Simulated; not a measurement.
# The crystal structure of PtSb₂

PtSb₂ in the cubic space group Pa3̄, a = 6.463 Å. This is the relaxed structure, by PBEsol.

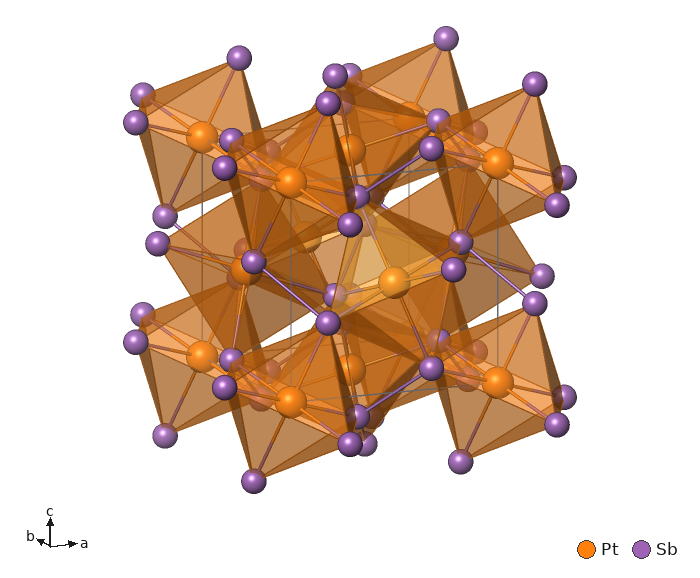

The Pt atoms sit inside the shaded polyhedra. Thin lines mark the conventional cell. Atoms beyond the cell are drawn where they complete the neighbours of those inside.

Each Pt has six Sb neighbours, 2.68 Å away, at the corners of an octahedron. The PtSb₆ octahedra share corners with one another. Each Sb is bound to three Pt and one Sb. The bonds link all atoms into one three-dimensional net.

The conventional cell holds 4 formula units in 270.0 Å³, which makes a density of 10.79 g/cm³.

Measured cost: 62 s on 4 threads of Arm Neoverse V1, shared host (cell relaxation, PBEsol, Sb2Pt, 12 atoms, k-mesh 6×6×6, cutoff 420 eV).
